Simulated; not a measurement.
# HfO2 (P2_1/c), small polaron or free hole

Aim: find out whether an added hole stays on one O atom in HfO2 (P2_1/c) by distorting the lattice there, how its energy compares with the band edge, and how the answer depends on the level of theory. The model is a cell of 96 host atoms.

Calculated with an electronic-structure code; plane-wave PAW DFT, PBE0 form with 0.202 exact exchange; relaxation of all atoms of a supercell at fixed charge in a uniform background.

In doubt: the hybrid run may have settled on a false gap or state, so the values of those runs are not to be relied on.

### 1. The structure

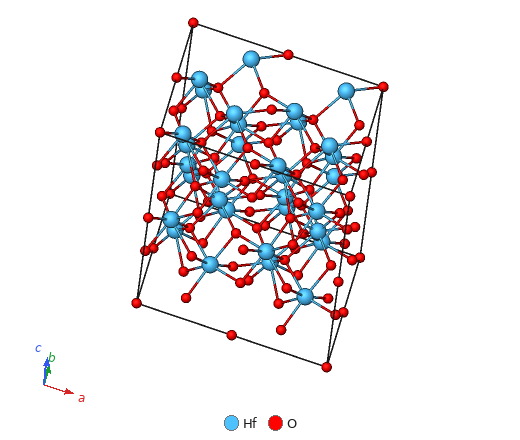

The starting structure, seen from a free direction (hafnium blue, oxygen red). Bonds to atoms that aren't drawn are left out. Some periodic images of atoms are drawn too.

The cell holds 96 atoms: 32 Hf and 64 O. Cell: a = 10.191 Å, b = 10.354 Å, c = 10.541 Å, α = 90.0°, β = 99.6°, γ = 90.0°. It derives from HfO2 (space group P2_1/c). Nearest the centre at fractional (0.536, 0.581, 0.420): O84 at 0.00 Å, Hf73 at 2.24 Å, Hf2 at 2.25 Å, Hf88 at 2.33 Å, O91 at 2.53 Å, O22 at 2.57 Å, O81 at 2.79 Å, O93 at 2.79 Å. The cell carries charge +1.

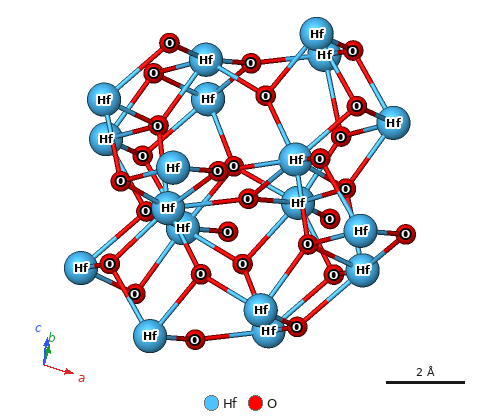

The atoms within 5 Å of the centre.

Known beforehand: the electronic dielectric constant, principal values (4.69, 5.06, 5.10), and the static one, principal values (14.94, 18.82, 20.95), from a response run on this crystal (DFPT, PBEsol) at that run's own cell.

The cell's shortest repeat is 10.2 Å.

The centre named in tables marks the trial (one O atom), and distances without another origin count from it. The distances above are those of the displaced start.

### 2. Relaxation with the hole, PBE0 (α = 0.202)

Semilocal functionals spread an added carrier through self-interaction, so the relaxation is made with exact exchange mixed in. Its share α is set to 1/ε∞ of the host. A carrier doesn't trap itself from the perfect lattice, where equivalent sites compete, so the atoms around the trial site start displaced and the spin starts there. The total moment is locked to that of one carrier.

qp1_M1_trap.hrelax/input.yaml reads:

```yaml
crystal:
  lattice:
    - [10.19133002, 0.0, -0.00380785]
    - [0.0, 10.35404657, 0.0]
    - [-1.7567397, 0.0, 10.39395735]
  atoms:
    - { symbol: Hf, position: [0.138573, 0.228522, 0.354089] }
    - { symbol: Hf, position: [0.344575, 0.468285, 0.393211] }
    - { symbol: Hf, position: [0.361427, 0.271478, 0.145911] }
[... 1 atom line left out ...]
    - { symbol: O, position: [0.223567, 0.370909, 0.489995] }
[... 2 atom lines left out ...]
    - { symbol: O, position: [0.223567, 0.379091, 0.239995] }
[... 1 atom line left out ...]
    - { symbol: O, position: [0.464384, 0.418665, 0.079556] }
    - { symbol: O, position: [0.464384, 0.331335, 0.329556] }
[... 3 atom lines left out ...]
    - { symbol: Hf, position: [0.361427, 0.271478, 0.645911] }
[... 6 atom lines left out ...]
    - { symbol: O, position: [0.464384, 0.418665, 0.579556] }
[... 2 atom lines left out ...]
    - { symbol: Hf, position: [0.138573, 0.728522, 0.354089] }
    - { symbol: Hf, position: [0.361427, 0.978522, 0.395911] }
    - { symbol: Hf, position: [0.361427, 0.771478, 0.145911] }
    - { symbol: Hf, position: [0.138573, 0.521478, 0.104089] }
    - { symbol: O, position: [0.223567, 0.870909, 0.489995] }
    - { symbol: O, position: [0.276433, 0.620909, 0.260005] }
    - { symbol: O, position: [0.276433, 0.629091, 0.010005] }
    - { symbol: O, position: [0.223567, 0.879091, 0.239995] }
[... 1 atom line left out ...]
    - { symbol: O, position: [0.464384, 0.918665, 0.079556] }
    - { symbol: O, position: [0.464384, 0.831335, 0.329556] }
[... 3 atom lines left out ...]
    - { symbol: Hf, position: [0.361427, 0.771478, 0.645911] }
    - { symbol: Hf, position: [0.138573, 0.521478, 0.604089] }
[... 1 atom line left out ...]
    - { symbol: O, position: [0.276433, 0.620909, 0.760005] }
    - { symbol: O, position: [0.276433, 0.629091, 0.510005] }
[... 2 atom lines left out ...]
    - { symbol: O, position: [0.464384, 0.918665, 0.579556] }
[... 2 atom lines left out ...]
    - { symbol: Hf, position: [0.638573, 0.228522, 0.354089] }
    - { symbol: Hf, position: [0.861427, 0.478522, 0.395911] }
[... 2 atom lines left out ...]
    - { symbol: O, position: [0.723567, 0.370909, 0.489995] }
[... 2 atom lines left out ...]
    - { symbol: O, position: [0.723567, 0.379091, 0.239995] }
[... 6 atom lines left out ...]
    - { symbol: Hf, position: [0.861427, 0.271478, 0.645911] }
    - { symbol: Hf, position: [0.638573, 0.021478, 0.604089] }
[... 3 atom lines left out ...]
    - { symbol: O, position: [0.723567, 0.379091, 0.739995] }
[... 1 atom line left out ...]
    - { symbol: O, position: [0.964384, 0.418665, 0.579556] }
[... 2 atom lines left out ...]
    - { symbol: Hf, position: [0.648779, 0.74272, 0.347262] }
[... 2 atom lines left out ...]
    - { symbol: Hf, position: [0.638573, 0.521478, 0.104089] }
    - { symbol: O, position: [0.723567, 0.870909, 0.489995] }
    - { symbol: O, position: [0.776433, 0.620909, 0.260005] }
[... 1 atom line left out ...]
    - { symbol: O, position: [0.723567, 0.879091, 0.239995] }
    - { symbol: O, position: [0.535616, 0.668665, 0.170444] }
[... 2 atom lines left out ...]
    - { symbol: O, position: [0.535616, 0.581335, 0.420444], spin: 1.0 }
    - { symbol: Hf, position: [0.638573, 0.728522, 0.854089] }
[... 1 atom line left out ...]
    - { symbol: Hf, position: [0.861427, 0.771478, 0.645911] }
    - { symbol: Hf, position: [0.648378, 0.51549, 0.621122] }
[... 1 atom line left out ...]
    - { symbol: O, position: [0.776433, 0.620909, 0.760005] }
    - { symbol: O, position: [0.776433, 0.629091, 0.510005] }
    - { symbol: O, position: [0.723567, 0.879091, 0.739995] }
    - { symbol: O, position: [0.535616, 0.668665, 0.670444] }
[... 2 atom lines left out ...]
    - { symbol: O, position: [0.535616, 0.581335, 0.920444] }
  host:
    repeats: [2, 2, 2]
    atoms:
      - { symbol: Hf, position: [0.277146, 0.457045, 0.708178] }
      - { symbol: Hf, position: [0.722854, 0.957045, 0.791822] }
      # ... 10 more atoms of the perfect host
total_charge: 1
basis:
  ecutwfc: 420
  xc_grid: 2
hamiltonian:
  xc: { preset: pbe0, exx: 0.202 }
kpoints:
  mp_grid: { grid: [1, 1, 1] }
magnetization:
  spin_polarized: true
  initial_magnetization: 1
  spin_locking: { lock_magnetization: hard }
scf:
  occupations: { method: fixed }
  max_iter: 100
output:
  forces: true
  charged_corrections:
    epsilon: [[5.04, 0.0, 0.14], [0.0, 5.06, 0.0], [0.14, 0.0, 4.75]]
    static_epsilon: [[20.63, 0.0, 1.36], [0.0, 18.82, 0.0], [1.36, 0.0, 15.26]]
    defect_position: [0.535615, 0.581335, 0.420444]
relax:
  f_tol: 0.03
  max_steps: 45
  random_displacement: { amplitude: 0.02, seed: 7958 }
checkpoint:
  write: "../qp1_M1_trap.hrelax.run"
  compress: false
  write_wavefunctions: true
  write_every: 100000
```

Run with:

```bash
$ dft run input.yaml --threads 10 --pin off --max-ram 65945MiB --backend cuda --events-out ev --progress --plain --runs-dir out
```

Numbers of over 12 decimals in the logs are rounded to 6 here.

The program printed:

```text
[... repeated set-up lines and file paths are left out, and long positions are rounded to six places ...]
Engine: dft, x86_64-unknown-linux-gnu
Pseudopotentials: kind: paw
Pseudopotential: Hf, paw, valence charge 26, recommended cutoff 420 eV (normal), Hf.paw
Pseudopotential: O, paw, valence charge 6, recommended cutoff 420 eV (normal), O.paw
Functional definition: unnamed
  parameter a_1 = 0.202
  exchange = (1 - a_1)*pbe_x + a_1*exact_x
  correlation = pbe_c
davidson cushion auto → on  (no smearing: the cushion is to keep the highest requested band from converging to the state above it; pin scf.eigensolver.cushion to override)
device memory: the entry about to start is reckoned to put 7.6 GiB on a device that reports 78.6 GiB free
GPU FFT provider: cuFFT
GPU libraries: cuBLAS 13.8.2, cuFFT 12.4.0, cuSOLVER 12.3.4
Crystal: 96 atoms, lattice volume = 1096.717 Å³
Basis set: ecut = 420 eV, 21483 PW (Γ), exchange–correlation on 144×144×144 points (8 copies of the dense FFT grid, shifted against one another)
Bands: 730, of which v1, the nominal top of the filled ones, is band 608 counted from 1 (607 counted from 0)
Symmetry: 1 space group operations
k-points: 1
Non-local potential: Hf, projectors of the file, l = 0: 3, l = 1: 2, l = 2: 2, l = 3: 3
Non-local potential: O, projectors of the file, l = 0: 2, l = 1: 2, l = 2: 1
PAW form: soft (Blöchl's): semilocal exchange-correlation on the pseudo side does not see the compensation charge
PAW frozen core: Hf, regenerated for the run's functional, and the local potential with it (the file was generated under x = pbe(κ = 0.804, μ = 0.219515), c = pbe(β = 0.066725))
PAW frozen core: O, regenerated for the run's functional, and the local potential with it (the file was generated under x = pbe(κ = 0.804, μ = 0.219515), c = pbe(β = 0.066725))
PAW one-centre angular grid: Hf, 590 points (default); XC on 64 Gauss nodes
PAW one-centre angular grid: O, 110 points (default); XC on 64 Gauss nodes
Initial density: superposition of atomic densities (chi_scale 0.1, normalization cell, long waves kept (reshape's long-wave potential 0.12 eV rms))
Starting moments: Σ|m| = 1 μB on 1 of 96 sites
Initial wavefunctions: pseudopotential atomic-orbital guess
GPU buffer pool allocated for 373248 grid points (all kernels)
GPU transforms: local potential and band sums: pruned to the plane-wave sphere, on 72×72×72
Functional: x = pbe(κ = 0.804, μ = 0.219515), c = pbe(β = 0.066725), warm-up for x = 0.798 pbe(κ = 0.804, μ = 0.219515) + 0.202 exact, c = pbe(β = 0.066725)
iter 1 solved again at ethr=6.40e-3 eV; its pass at ethr=1.00e-1 eV (dr2=7.77e1 eV) is discarded
SCF iter   1: F=—  HF=-539608.951721 eV  |F-HF|=—  |Δ(HF+E_count)|=         —  Δρ=4.44e-2 (↑4.36e-2 ↓4.44e-2)  dr2=7.96e1  dr2_m=2.63e-1  M=1.000 μB ∫|m|=1.146 μB  β_m=0.30  ethr=6.40e-3  ⟨swp⟩=6.0  Hψ=9329  notcnv=0  reapply=2
preconditioner: auto → none  [insulator: Δε(μ)=0.719 eV  Ē_g=18.978 eV  n_scr=410 (ndim 8)  ℏωp=38.0 eV  f_vac=0.008]
SCF iter   2: F=—  HF=-539589.217968 eV  |F-HF|=—  |Δ(HF+E_count)|=    1.97e1  Δρ=3.03e-2 (↑2.36e-2 ↓3.03e-2)  dr2=2.77e1  dr2_m=6.81e-1  M=1.000 μB ∫|m|=1.262 μB  β_m=0.35  ethr=6.40e-3  ⟨swp⟩=4.5  Hψ=3468  notcnv=0
SCF iter   3: F=—  HF=-539587.729441 eV  |F-HF|=—  |Δ(HF+E_count)|=    1.49e0  Δρ=2.12e-2 (↑1.82e-2 ↓2.12e-2)  dr2=1.94e1  dr2_m=1.86e-1  M=1.000 μB ∫|m|=1.168 μB  β_m=0.34  ethr=2.28e-3  ⟨swp⟩=4.0  Hψ=3478  notcnv=0
SCF iter   4: F=—  HF=-539584.925519 eV  |F-HF|=—  |Δ(HF+E_count)|=    2.80e0  Δρ=1.07e-2 (↑8.26e-3 ↓1.07e-2)  dr2=1.99e0  dr2_m=1.16e-1  M=1.000 μB ∫|m|=1.189 μB  β_m=0.35  ethr=1.59e-3  ⟨swp⟩=3.0  Hψ=3426  notcnv=0
SCF iter   5: F=—  HF=-539585.444001 eV  |F-HF|=—  |Δ(HF+E_count)|=   5.18e-1  Δρ=9.45e-3 (↑4.70e-3 ↓9.45e-3)  dr2=1.90e0  dr2_m=1.52e-1  M=1.000 μB ∫|m|=1.165 μB  β_m=0.33  ethr=1.64e-4  ⟨swp⟩=3.0  Hψ=3514  notcnv=0
SCF iter   6: F=—  HF=-539585.333071 eV  |F-HF|=—  |Δ(HF+E_count)|=   1.11e-1  Δρ=4.08e-3 (↑2.60e-3 ↓4.08e-3)  dr2=2.14e-1  dr2_m=3.23e-2  M=1.000 μB ∫|m|=1.167 μB  β_m=0.44  ethr=1.56e-4  ⟨swp⟩=3.0  Hψ=3224  notcnv=0
SCF iter   7: F=—  HF=-539585.424448 eV  |F-HF|=—  |Δ(HF+E_count)|=   9.14e-2  Δρ=1.46e-3 (↑1.40e-3 ↓1.46e-3)  dr2=6.97e-2  dr2_m=2.44e-3  M=1.000 μB ∫|m|=1.171 μB  β_m=0.42  ethr=1.76e-5  ⟨swp⟩=3.0  Hψ=3571  notcnv=0
SCF iter   8: F=—  HF=-539585.428022 eV  |F-HF|=—  |Δ(HF+E_count)|=   3.57e-3  Δρ=8.90e-4 (↑5.81e-4 ↓8.90e-4)  dr2=2.68e-2  dr2_m=8.69e-4  M=1.000 μB ∫|m|=1.175 μB  β_m=0.35  ethr=5.74e-6  ⟨swp⟩=3.0  Hψ=3741  notcnv=0
iter 9 solved again at ethr=1.05e-7 eV; its pass at ethr=2.20e-6 eV (dr2=1.28e-3 eV) is discarded
SCF iter   9: F=—  HF=-539585.426804 eV  |F-HF|=—  |Δ(HF+E_count)|=   1.22e-3  Δρ=2.85e-4 (↑2.26e-4 ↓2.85e-4)  dr2=1.29e-3  dr2_m=3.84e-4  M=1.000 μB ∫|m|=1.175 μB  β_m=0.35  ethr=1.05e-7  ⟨swp⟩=3.0  Hψ=6702  notcnv=0
SCF iter  10: F=—  HF=-539585.426764 eV  |F-HF|=—  |Δ(HF+E_count)|=   4.01e-5  Δρ=1.94e-4 (↑1.52e-4 ↓1.94e-4)  dr2=3.72e-4  dr2_m=2.15e-4  M=1.000 μB ∫|m|=1.175 μB  β_m=0.44  ethr=1.05e-7  ⟨swp⟩=3.0  Hψ=3467  notcnv=0
SCF iter  11: F=—  HF=-539585.426830 eV  |F-HF|=—  |Δ(HF+E_count)|=   6.66e-5  Δρ=8.36e-5 (↑7.40e-5 ↓8.36e-5)  dr2=8.45e-5  dr2_m=4.32e-5  M=1.000 μB ∫|m|=1.176 μB  β_m=0.47  ethr=3.06e-8  ⟨swp⟩=3.0  Hψ=3626  notcnv=0
[...]
relax step  10: F+E_penalty+E_count = -539535.54603961 eV  Δ(F+E_penalty+E_count) = +2.302e-2 eV  max|allowed force component| = 5.258e-1 eV/Å  Δτ_max = 0.0358 Å  (20 SCF iters, dr2 threshold 1.89e-5 eV, rejected (line search))
relax step  11: F+E_penalty+E_count = -539535.57492573 eV  Δ(F+E_penalty+E_count) = -5.865e-3 eV  max|allowed force component| = 1.211e-1 eV/Å  Δτ_max = 0.0096 Å  (19 SCF iters, accepted)
relax step  12: F+E_penalty+E_count = -539535.57733837 eV  Δ(F+E_penalty+E_count) = -2.413e-3 eV  max|allowed force component| = 3.612e-2 eV/Å  Δτ_max = 0.0078 Å  (17 SCF iters, dr2 threshold 1.14e-5 eV, accepted)
relax step  13: F+E_penalty+E_count = -539535.57733837 eV  Δ(F+E_penalty+E_count) = -5.122e-9 eV  max|allowed force component| = 3.631e-2 eV/Å  Δτ_max = 0.0000 Å  (5 SCF iters, accepted)
relax step  14: F+E_penalty+E_count = -539535.57777059 eV  Δ(F+E_penalty+E_count) = -4.322e-4 eV  max|allowed force component| = 2.524e-2 eV/Å  Δτ_max = 0.0049 Å  (16 SCF iters, accepted)
relax step  15: F+E_penalty+E_count = -539535.57803606 eV  Δ(F+E_penalty+E_count) = -2.655e-4 eV  max|allowed force component| = 6.520e-3 eV/Å  Δτ_max = 0.0015 Å  (15 SCF iters, accepted)
[...]
relax step  16: F+E_penalty+E_count = -539535.57808389 eV  Δ(F+E_penalty+E_count) = -4.783e-5 eV  max|allowed force component| = 4.625e-3 eV/Å  Δτ_max = 0.0013 Å  (12 SCF iters, accepted)
hybrid SCF converged: 3 outer / 12 inner (+0 warm-up), last move |dexx| = 3.39e-10 eV, tail = 2.36e-9 eV
Magnetization: 1.0000 μB (608.0000 up, 607.0000 down)
Absolute magnetization: 1.4171 μB (∫|ρ↑−ρ↓|, with the PAW one-centre terms)
Spin contamination: 0.0060 ħ² per cell (⟨S²⟩ above its minimum at these occupations)
Per-site moments (μB) at R_I (Å): [(-8.255787955854307e-5, 0.840609), (-0.00301621, 0.845698), (-0.00301688, 0.845677), [... 93 left out ...]
Free energy (F): -539535.578084 eV
Harris-Foulkes:  -539535.578084 eV  (|F-HF|=1.16e-10)
Internal energy: -539535.578084 eV  (E = F + TS)
E sigma→0 (E₀):  -539535.578084 eV
Fermi energy:    13.102546 (↑ 13.102546, ↓ 13.095739) eV
--- Per-component energies (eV) ---
  E_band       = -2646.205817
  E_kinetic    = 24674.029480
  E_local      = -195649.754954  (includes V_loc(G=0)·N_el)
  E_nonlocal   = -37126.135957
  E_hartree    = 89543.473601
  E_xc         = -11632.154472
  E_vxc        = -11830.717929  (∫ρ·V_xc dr)
  E_exx        = -4403.272872  (= α·E_x^exact, valence–valence)
  E_paw        = -229672.719876  (= ΣΔE_a)
  E_vpaw       = 47005.814218  (= ΣTr[D̂ρ^β])
  E_aug_tail   = 0.157916  (compensation charges beyond the density's cutoff)
  E_ewald      = -175296.928588
  E_core_change = 27.727639  (= ΣΔE_core)
  E_smearing   = -0.000000  (= −TS)
  E_closure    = -0.000000  (closes the sum)
  E_deformation_potential = 23.568884  (in the stress; not in F)
  Σ components = -539535.578084   (vs F -539535.578084, Δ=0.00e0)
--- Forces (eV/Å), atoms counted from 1 ---
  atom   1  Hf     0.00161578     0.00298357     0.00015955
  atom   2  Hf     0.00159854     0.00006726     0.00010106
  [... 8 atoms left out ...]
  atom  11  O      0.00033429    -0.00001930     0.00028151
  [... 10 atoms left out ...]
  atom  22  O      0.00080925     0.00129865    -0.00094026
  [... 12 atoms left out ...]
  atom  35  O     -0.00000615     0.00066337    -0.00092083
  [... 37 atoms left out ...]
  atom  73  Hf    -0.00095880    -0.00462561     0.00092071
  [... 7 atoms left out ...]
  atom  81  O      0.00069185    -0.00011216     0.00031722
  [... 2 atoms left out ...]
  atom  84  O      0.00041056     0.00125839     0.00053837
  [... 3 atoms left out ...]
  atom  88  Hf    -0.00056938     0.00033962    -0.00096483
  [... 2 atoms left out ...]
  atom  91  O     -0.00030531     0.00073890    -0.00033653
  [... 1 atom left out ...]
  atom  93  O      0.00126178    -0.00104442     0.00094267
  [... 3 atoms left out ...]
  max |Σ_I F_I| component: 7.11e-5 eV/Å
--- Charged-cell corrections in eV (Makov–Payne, q = +1.000 e, ε = [[20.630, 0.000, 1.360], [0.000, 18.820, 0.000], [1.360, 0.000, 15.260]]) ---
  F (periodic)     = -539535.578084  (uncorrected; the corrections below are reported, never added to it)
  E_corr1          = +0.108985  (monopole, q²α_M/2ε̄L, of the cell on which ε is isotropic)
  F Makov-Payne    = -539535.469098  (F + E_corr1; no measured alignment; for a localised charge, not one spread in a band: unchecked)
  no potential alignment in this run, which stands beside a crystal: run the host's input off dft write-host-input, and read the two finished runs by dft place-levels (neither reads a slab, a wire or a sheet, whose cell leaves a vacuum)
--- Band table (eV) ---
  k-point 0 ↑: bands = ["-49.3111", "-49.3050", "-49.3050", "-49.3030", [... 655 left out ...] "21.4207", "21.4939", "21.4940", "21.5144"]
  k-point 0 ↓: bands = ["-49.3152", "-49.3092", "-49.3092", "-49.3072", [... 655 left out ...] "21.4193", "21.5073", "21.5073", "21.5144"]
  guard bands above this table: 67 of the run's 730 bands. The solve was not asked for them (output.publish_guard_bands: true or output.eigenvalues: true publishes all)
--- Relaxed structure (16 steps of the walk, 12 accepted, 0 SCFs on fresh bases) ---
  F+E_penalty+E_count = -539535.57808389 eV   max|allowed force component| = 4.625e-3 eV/Å
  atoms:
    - { symbol: Hf, position: [0.137706, 0.229384, 0.354138] }
    - { symbol: Hf, position: [0.360320, 0.479911, 0.396124] }
    [... 8 atoms left out ...]
    - { symbol: O, position: [0.466004, 0.334389, 0.328061] }
    [... 10 atoms left out ...]
    - { symbol: O, position: [0.466009, 0.415960, 0.578070] }
    [... 12 atoms left out ...]
    - { symbol: O, position: [0.465996, 0.834364, 0.328089] }
    [... 37 atoms left out ...]
    - { symbol: Hf, position: [0.639696, 0.729929, 0.353473] }
    [... 7 atoms left out ...]
    - { symbol: O, position: [0.534018, 0.665981, 0.171524] }
    [... 2 atoms left out ...]
    - { symbol: O, position: [0.534027, 0.584365, 0.421517] }
    [... 3 atoms left out ...]
    - { symbol: Hf, position: [0.639697, 0.520447, 0.603470] }
    [... 2 atoms left out ...]
    - { symbol: O, position: [0.775947, 0.629419, 0.509016] }
    [... 1 atom left out ...]
    - { symbol: O, position: [0.534015, 0.665989, 0.671510] }
    [... 3 atoms left out ...]
```

It took 3.5 min on 1 × NVIDIA H100 80GB HBM3 with 10 threads of AMD EPYC 7R13 (Zen 3), shared host; peak memory 3.1 GiB.

Step by step:

```csv
step,energy less that of the first step (eV),largest force component (eV/Å)
1,0.0000,3.7191
2,-0.7689,0.9954
3,-0.3163,1.3756
4,-1.0900,0.1866
5,-1.1061,0.1060
6,-1.0988,0.2934
7,-1.1226,0.1077
8,-1.1064,0.5394
9,-1.1464,0.1375
10,-1.1234,0.5258
11,-1.1523,0.1211
12,-1.1547,0.0361
13,-1.1547,0.0363
14,-1.1551,0.0252
15,-1.1554,0.0065
16,-1.1554,0.0046
```

Relaxation steps 3, 6, 8, 10 were tried and not accepted.

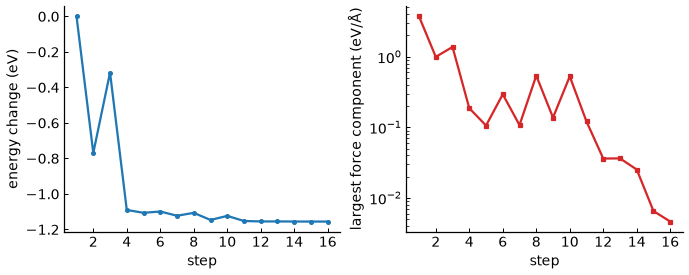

Energy and largest force along the relaxation.

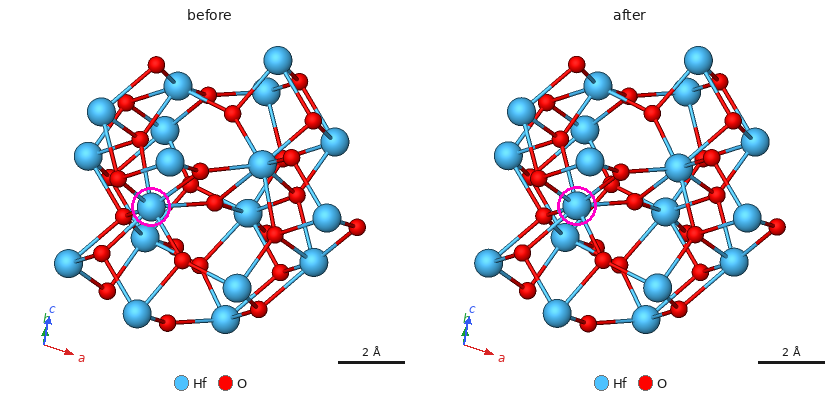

Before and after: the atoms that start within 5 Å of the centre. Hf2, which moves most, is ringed if it is among them.

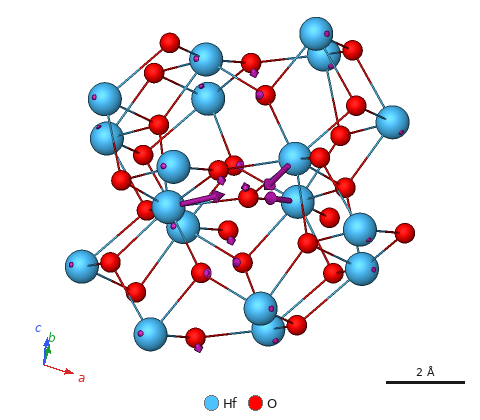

Displacements in the relaxation from the typed sites near the centre, exaggerated, the mean shift taken out; the longest in the cell stands for 0.20 Å.

The atoms that moved most (Å, from the sites as typed, ahead of the random displacement, the mean shift of all atoms taken out):

```csv
atom,dx,dy,dz,length
Hf2,0.155,0.118,0.033,0.198
Hf88,-0.058,0.049,-0.181,0.196
Hf73,-0.104,-0.135,0.068,0.183
O69,-0.018,-0.030,0.014,0.038
O57,-0.018,-0.030,0.014,0.038
O81,-0.018,-0.030,0.014,0.038
O93,-0.018,-0.030,0.014,0.038
O72,-0.019,0.030,0.014,0.038
```

The moves above count from the input, in which the atoms at the trial site were already displaced.

The atoms nearest to the centre after the run:

```csv
atom,distance (Å)
O84,0.038
Hf2,2.051
Hf73,2.059
Hf88,2.136
O91,2.521
O22,2.567
O81,2.764
O11,2.785
O93,2.791
O35,2.843
```

The sizes of the moments in the atoms' spheres add to about 1.1 μB, shared by about 18 atoms in effect: the carrier has spread out.

(Continued in part 2 of 2.)

[Logs are printed without paths, hosts, clocks, repeated set-up lines and the standing remarks that a program may print on its own settings, such as how far it seeks lower states.]

[Hosts, paths, dates, database ids (printed as entryN), source tags and the programs' standing remarks are cut or masked in the printed files.]

[For some hosts the program warned that the k-mesh of the response run may be too coarse for force constants and the static dielectric constant; such warnings are not shown here.]
